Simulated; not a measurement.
Mo₈Si₁₆HC: geometry relaxation (part 1 of 3)

System: Mo₈Si₁₆HC (slab, 26 atoms in the cell).
Method: DFT PBE+D3(BJ), scalar-relativistic, plane waves, PAW, no spin polarisation.

The structure derives from an entry of the Crystallography Open Database. The input holds or restrains some coordinates. Forces given for the steps count only the free coordinates. It belongs to a series of runs on one base structure; here: CH put at a top Si site.

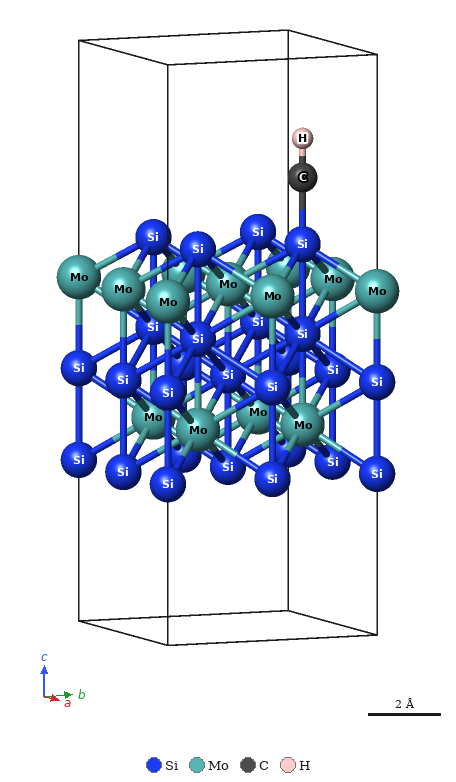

Figure 1. The starting structure (ball-and-stick view of the cell of the calculation, with the vacuum cut short, seen slightly off an axis). An atom can appear more than once, as a periodic image.

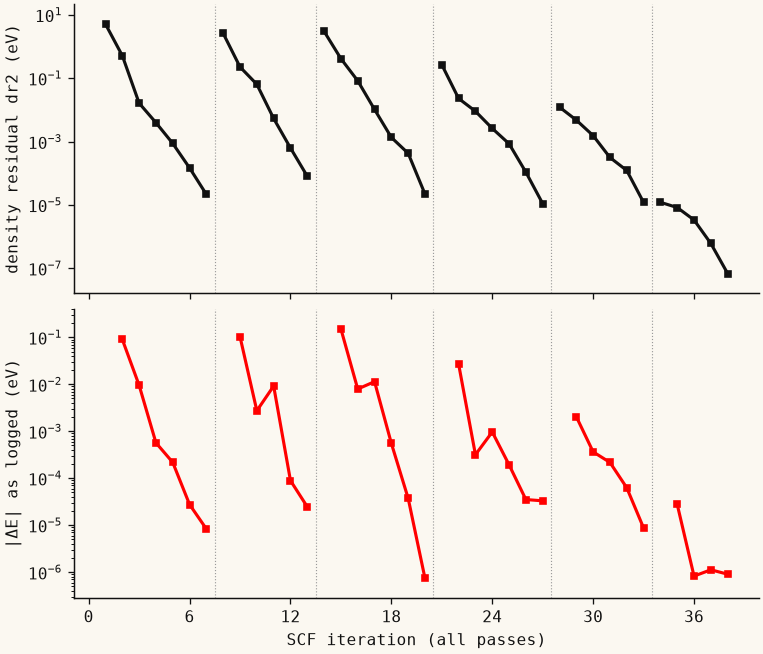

Figure 2. Convergence of the self-consistent field: density residual dr2 and size of the energy change against the SCF iteration. The dotted lines part the SCF passes of the relaxation: geometry steps, rejected trials and re-solves on a re-selected basis. The 6 passes take 5 to 7 iterations each, 38 in all.

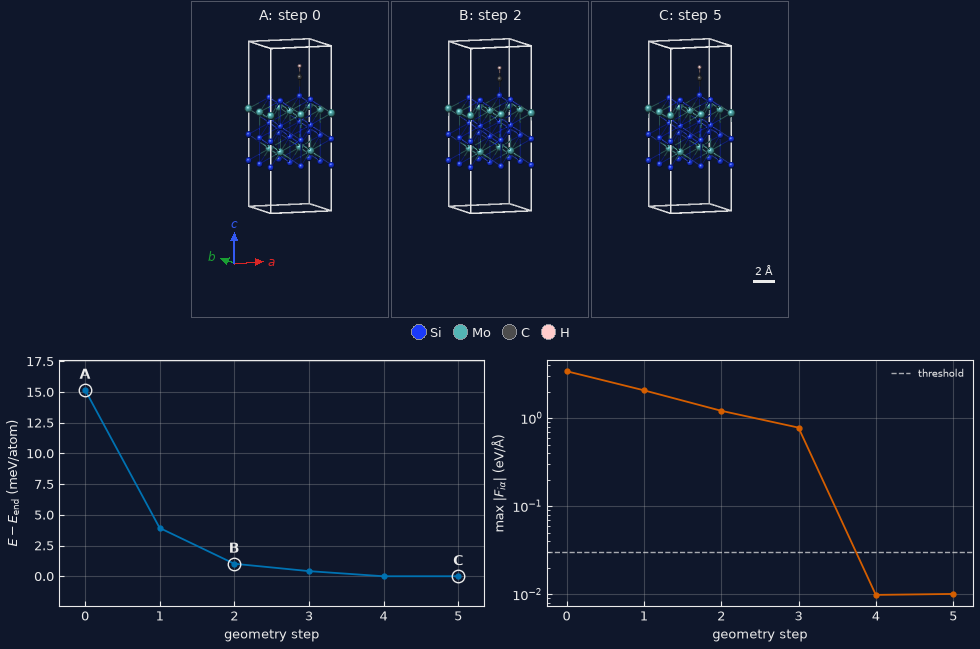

Figure 3. Frames of the restrained relaxation (ball-and-stick view of the cell of the calculation, with the vacuum cut short, seen slightly off an axis) above the curves, on which the letters mark them (the first geometry is step 0 here and step 1 in the log).

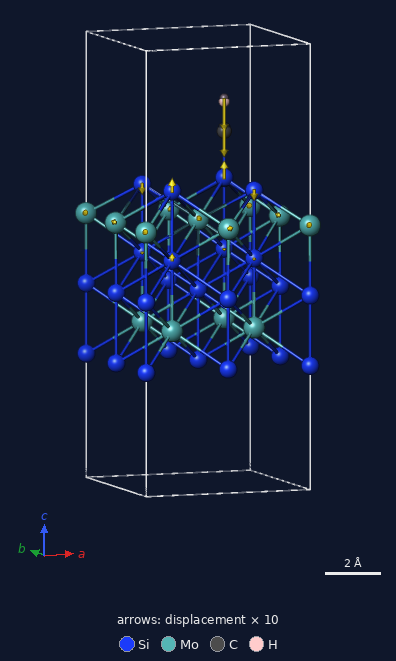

Figure 4. Start (faint) and end (solid) with the displacements as yellow arrows, magnified 10 times (ball-and-stick view of the cell of the calculation, with the vacuum cut short, seen slightly off an axis). The energy falls by 15.2 meV per atom in 5 geometry steps. Largest force component: 3.4 eV/Å at the start, 0.01 eV/Å at the end. The atom that moves furthest is H26 (0.13 Å). Largest moves by element: H 0.13 Å, C 0.11 Å, Si 0.07 Å, Mo 0.02 Å. The cell stays as it was. Among the contacts that change: Si21–C25 1.880 → 1.700 Å, Si13–Si21 2.524 → 2.607 Å, Mo17–Si24 2.559 → 2.601 Å, Si14–Si22 2.524 → 2.490 Å. Among the angles that change: Mo17–Si21–Mo20 122.9° → 119.9°, Mo17–Si23–Mo20 122.9° → 125.0°. (Atoms are counted from 1 in the order of the input.)

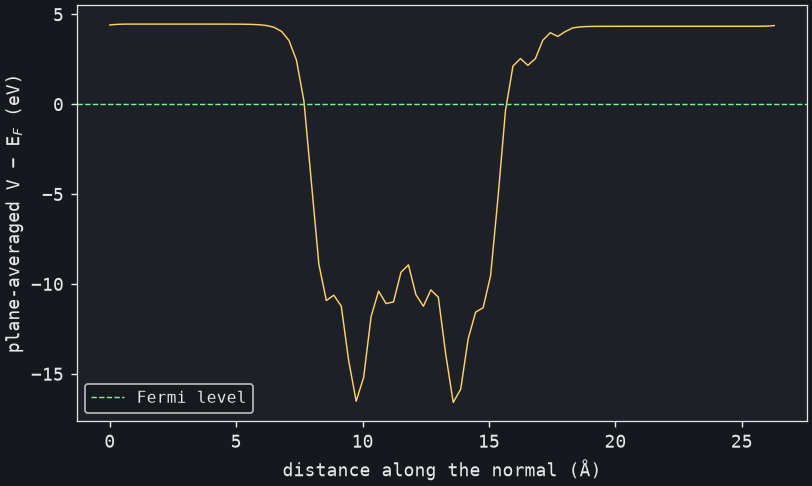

Figure 5. Plane average of the electrostatic potential energy of an electron across the cell, from the Fermi level. The vacuum level lies 4.33 eV above the Fermi level on the upper side and 4.45 eV on the lower.

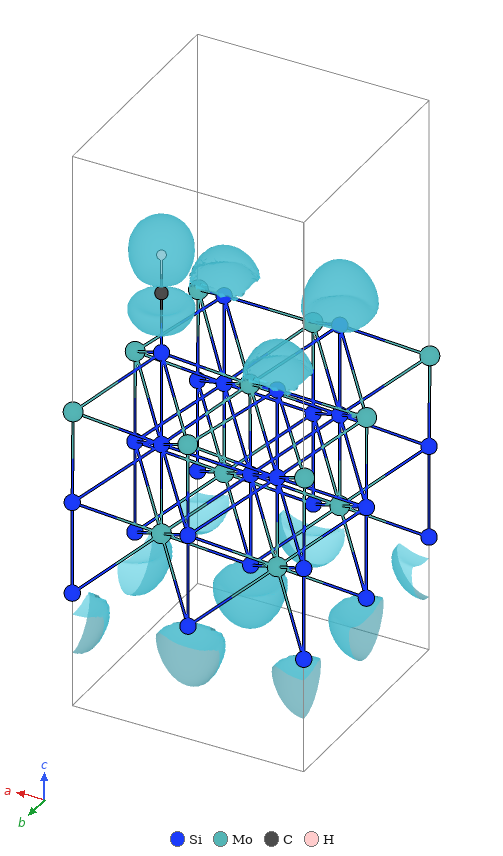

Figure 6. Isosurface of the electron localisation function at 0.8 (cyan), seen at an oblique angle. Core shells and regions of very low density are left out. Sticks mark near contacts. Profiles from the grid: C–H (1.08 Å): the ELF climbs to about 1 towards the hydrogen, as it does in any bond to H (a covalent bond by its length). Si–C (1.70 Å): the ELF peaks at about 0.90 between the atoms, which marks a covalent bond. In a PAW calculation such maps are meaningful between the atoms, not at the nuclei.

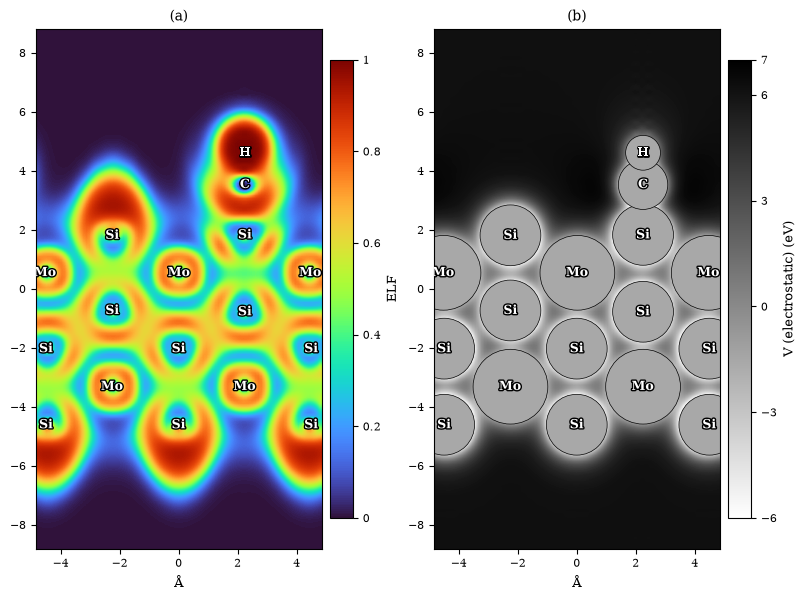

Figure 7. (a) ELF; (b) electrostatic potential (local pseudopotential plus Hartree) felt by an electron on the (11̄0) plane of the calculation cell, a cut from vacuum to vacuum. Grey discs, where drawn, cover atomic cores. Atoms in the plane: Si, Mo, C and H. C–H (1.08 Å): the ELF climbs to about 1 towards the hydrogen (a covalent bond by its length). Si–C (1.70 Å): the ELF peaks at about 0.90 between the atoms (a shared electron pair). Si–Mo (2.54 Å): the ELF is about 0.40 at the midpoint. Si–Si (2.55 Å): the ELF is about 0.50 at the midpoint. Si–Mo (2.58 Å): the ELF is about 0.40 at the midpoint. The strong features right at Mo lie inside the PAW spheres (semicore, d or f shells) and say nothing about bonding.

These pictures come from the run below.

**Input file**
```yaml
crystal:
  lattice:
    - [6.3569396825, 0.0, 0.0]
    - [0.0, 6.3569396825, 0.0]
    - [0.0, 0.0, 26.5773730952]
  atoms:
    - { symbol: Si, position: [0.5, 0.0, 0.3198209232] }
    - { symbol: Si, position: [0.5, 0.5, 0.3198209232] }
    - { symbol: Si, position: [0.0, 0.0, 0.3198209232] }
    - { symbol: Si, position: [0.0, 0.5, 0.3198209232] }
    - { symbol: Mo, position: [0.25, 0.75, 0.3683442067] }
    - { symbol: Mo, position: [0.25, 0.25, 0.3683442067] }
    - { symbol: Mo, position: [0.75, 0.75, 0.3683442067] }
    - { symbol: Mo, position: [0.75, 0.25, 0.3683442067] }
    - { symbol: Si, position: [0.5, 0.0, 0.4168674904] }
    - { symbol: Si, position: [0.5, 0.5, 0.4168674904] }
    - { symbol: Si, position: [0.0, 0.0, 0.4168674904] }
    - { symbol: Si, position: [0.0, 0.5, 0.4168674904] }
    - { symbol: Si, position: [0.75, 0.75, 0.4643872204] }
    - { symbol: Si, position: [0.75, 0.25, 0.4643872204] }
    - { symbol: Si, position: [0.25, 0.75, 0.4643872204] }
    - { symbol: Si, position: [0.25, 0.25, 0.4643872204] }
    - { symbol: Mo, position: [0.5, 0.5, 0.5133170614] }
    - { symbol: Mo, position: [0.5, 0.0, 0.5133170614] }
    - { symbol: Mo, position: [0.0, 0.5, 0.5133170614] }
    - { symbol: Mo, position: [0.0, 0.0, 0.5133170614] }
    - { symbol: Si, position: [0.75, 0.75, 0.5593429445] }
    - { symbol: Si, position: [0.75, 0.25, 0.5593429445] }
    - { symbol: Si, position: [0.25, 0.75, 0.5593429445] }
    - { symbol: Si, position: [0.25, 0.25, 0.5593429445] }
    - { symbol: C, position: [0.75, 0.75, 0.6300798075] }
    - { symbol: H, position: [0.75, 0.75, 0.6714683976] }
basis:
  ecutwfc: 420
kpoints:
  mp_grid: { grid: [5, 5, 1] }
hamiltonian:
  xc: pbe
  dispersion: d3bj
scf:
  occupations: { method: gaussian, width: 0.1 }
output:
  forces: true
  eigenvalues: true
  write_density: true
  write_potential: true
  elf: true
  volumetric_format: npy
relax:
  adjacent_minimum: "off"
  f_tol: 0.03
  max_steps: 70
  constraints: [{ sites: [0, 1, 2, 3, 4, 5, 6, 7, 8, 9, 10, 11] }]
efield:
  axis: 3
  dipole_correction: true
  ramp_width: 0.04
```

Run as:
```bash
dft run input.yaml --threads 4 --pin off --max-ram 10240MiB --backend cpu --events-out ev --progress --plain --runs-dir out
```

**Log**
```
Engine: dft, x86_64-unknown-linux-gnu
Pseudopotentials: kind: paw
Pseudopotential: Si, paw, valence charge 4, recommended cutoff 420 eV (normal), Si.paw
Pseudopotential: Mo, paw, valence charge 14, recommended cutoff 420 eV (normal), Mo.paw
Pseudopotential: C, paw, valence charge 4, recommended cutoff 420 eV (normal), C.paw
Pseudopotential: H, paw, valence charge 1, recommended cutoff 420 eV (normal), H.paw
Functional definition: PBE
  parameter kappa = 0.804
  parameter beta = 0.06672455060314922
  exchange = pbe_x(kappa = kappa, mu = beta*pi^2/3)
  correlation = pbe_c(beta = beta)
Crystal: 26 atoms, lattice volume = 1074.010 Å³
Basis set: ecut = 420 eV, 20981 PW (Γ), exchange–correlation on 90×90×360 points (8 copies of the dense FFT grid, shifted against one another)
Bands: 117, of which v1, the nominal top of the filled ones, is band 91 counted from 1 (90 counted from 0)
Symmetry: 8 space group operations
Space group: P4mm (ITA 99), of the structure as read, at distance tolerance 1.0e-4 Å
k-points: 6 of 25
Non-local potential: Si, projectors of the file, l = 0: 2, l = 1: 2, l = 2: 2
Non-local potential: Mo, projectors of the file, l = 0: 3, l = 1: 2, l = 2: 2, l = 3: 1
Non-local potential: C, projectors of the file, l = 0: 2, l = 1: 2, l = 2: 1
Non-local potential: H, projectors of the file, l = 0: 2, l = 1: 1
PAW form: soft (Blöchl's): semilocal exchange-correlation on the pseudo side does not see the compensation charge
PAW one-centre angular grid: Si, 110 points (default); XC on 64 Gauss nodes
PAW one-centre angular grid: Mo, 590 points (default); XC on 64 Gauss nodes
PAW one-centre angular grid: C, 110 points (default); XC on 64 Gauss nodes
PAW one-centre angular grid: H, 110 points (default); XC on 64 Gauss nodes
Initial density: superposition of atomic densities (neutral atoms: chi_scale 0, normalization atom), corrected by the library's trained network
Initial wavefunctions: pseudopotential atomic-orbital guess
Functional: x = pbe(κ = 0.804, μ = 0.2195149727645171), c = pbe(β = 0.06672455060314922)
SCF iter   1: F=—  HF=-50095.146490 eV  |F-HF|=—  |Δ(HF+E_count)|=         —  Δρ=6.18e-3  dr2=5.08e0  ethr=1.77e-3  p=-0.006 e·Å  D=-1.06e-3 V/Å  ΔV_dip=0.03 eV  dr2_dipole=1.73e0  V_vac-E_F(+/−)=4.91/4.88 eV  ⟨swp⟩=10.8  Hψ=4183  notcnv=0  defer=4
efield: sawtooth ramp at fractional position 0.9756 (placed from the atoms, in the widest stretch of the axis that holds none; the zero of the levels goes with the place), width 0.0400; the density the first Hamiltonian is built on has a dipole p = -0.006 e·Å; the dipole correction subtracts the counter field D = -1.06e-3 V/Å, which shifts the + side's vacuum level by +0.03 eV against the − side's; the planar-averaged density in the ramp window peaks in size at 1.8e-5 e/Å³
preconditioner: auto → LDOS  [metal: Δε(μ)=0.035 eV  Ē_g=6.588 eV  σ=0.100 eV  W_gap=0.19  n_scr=140 (ndim 8)  ℏωp=12.3 eV  f_vac=0.597  D(μ)=13.45/eV (n_scr^D=68)  β→1.0]
SCF iter   2: F=—  HF=-50095.056186 eV  |F-HF|=—  |Δ(HF+E_count)|=   9.03e-2  Δρ=2.69e-3  dr2=5.14e-1  ethr=1.77e-3  p=0.041 e·Å  D=6.92e-3 V/Å  ΔV_dip=-0.18 eV  dr2_dipole=1.18e-1  V_vac-E_F(+/−)=4.36/4.54 eV  ⟨swp⟩=1.7  Hψ=820  notcnv=0  defer=26
SCF iter   3: F=—  HF=-50095.046651 eV  |F-HF|=—  |Δ(HF+E_count)|=   9.53e-3  Δρ=6.01e-4  dr2=1.63e-2  ethr=2.84e-4  p=0.028 e·Å  D=4.71e-3 V/Å  ΔV_dip=-0.13 eV  dr2_dipole=8.49e-4  V_vac-E_F(+/−)=4.38/4.50 eV  ⟨swp⟩=2.2  Hψ=775  notcnv=0  defer=71
SCF iter   4: F=—  HF=-50095.046083 eV  |F-HF|=—  |Δ(HF+E_count)|=   5.68e-4  Δρ=3.28e-4  dr2=3.94e-3  ethr=8.99e-6  p=0.030 e·Å  D=5.06e-3 V/Å  ΔV_dip=-0.13 eV  dr2_dipole=5.01e-5  V_vac-E_F(+/−)=4.35/4.48 eV  ⟨swp⟩=2.7  Hψ=1122  notcnv=0  defer=37
SCF iter   5: F=—  HF=-50095.045866 eV  |F-HF|=—  |Δ(HF+E_count)|=   2.17e-4  Δρ=1.54e-4  dr2=8.71e-4  ethr=2.18e-6  p=0.030 e·Å  D=5.08e-3 V/Å  ΔV_dip=-0.13 eV  dr2_dipole=6.89e-5  V_vac-E_F(+/−)=4.34/4.47 eV  ⟨swp⟩=2.5  Hψ=1024  notcnv=0  defer=30
SCF iter   6: F=—  HF=-50095.045838 eV  |F-HF|=—  |Δ(HF+E_count)|=   2.75e-5  Δρ=7.04e-5  dr2=1.47e-4  ethr=4.81e-7  p=0.030 e·Å  D=5.13e-3 V/Å  ΔV_dip=-0.14 eV  dr2_dipole=6.32e-8  V_vac-E_F(+/−)=4.33/4.47 eV  ⟨swp⟩=2.0  Hψ=871  notcnv=0  defer=30
SCF iter   7: F=-50095.045847 eV  HF=-50095.045846 eV  |F-HF|=8.41e-7  |Δ(HF+E_count)|=   8.29e-6  Δρ=2.95e-5  dr2=2.14e-5  ethr=1.24e-8  p=0.031 e·Å  D=5.22e-3 V/Å  ΔV_dip=-0.14 eV  dr2_dipole=2.46e-7  V_vac-E_F(+/−)=4.33/4.46 eV  ⟨swp⟩=37.7  Hψ=8797  notcnv=0
SCF 1 converged in 7 iterations: F = -50095.045847 eV  dr2 = 2.14e-5
  greatest PAW one-centre occupation: 0.998 electrons in one spin orbital (limit 2), on the Mo atom at site 19 (counted from 0), in its partial waves of l = 0
relax step   1: F+E_penalty+E_count = -50095.04584731 eV  Δ(F+E_penalty+E_count) = +0.000e0 eV  max|allowed force component| = 3.403e0 eV/Å  Δτ_max = 0.0000 Å  (7 SCF iters, dr2 threshold 2.25e-5 eV, accepted)
Initial density: handed on by an earlier stage of this run
Initial wavefunctions: those handed on with the density
iter 1 solved again at ethr=1.38e-3 eV; its pass at ethr=3.10e-3 eV (dr2=2.51e0 eV) is discarded
```

The PBE+D3(BJ) relaxation behind this (26 atoms in its input) needed 1.8 min (wall time) on 4 threads of Intel Xeon Platinum 8488C (Sapphire Rapids), with a peak memory of 2.8 GiB. The host was shared, so the time is rough. The program was a development build.
